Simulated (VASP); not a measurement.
# NiSi₂: crystal structure

NiSi₂, cubic, space group Fm3̄m (No. 225), with a = 5.340 Å. Cell and atoms were relaxed with PBEsol with D3(BJ) dispersion in VASP.

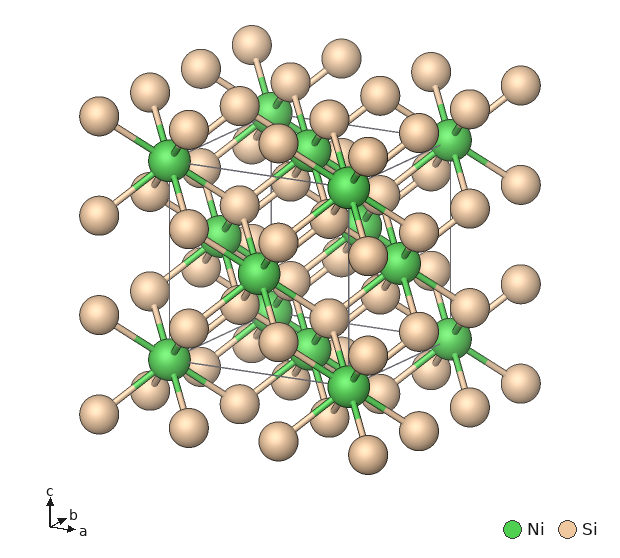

Thin lines mark the conventional cell. Atoms beyond the cell are drawn where they complete the neighbours of those inside.

Around each Ni lie eight Si, at the corners of a regular cube, 2.31 Å away. The NiSi₈ cubes share edges with one another. Each Si is bound to four Ni. The bonds link all atoms into one three-dimensional net.

With 4 formula units in a cell of 152.3 Å³ the density is 5.01 g/cm³.

Measured cost: 72 s on 8 MPI ranks of AMD EPYC 9R45 (Zen 5), shared host (VASP, cell relaxation, PBEsol+D3(BJ), spin-polarised, Si2Ni, 6 atoms, k-mesh 10×10×10, cutoff 450 eV).
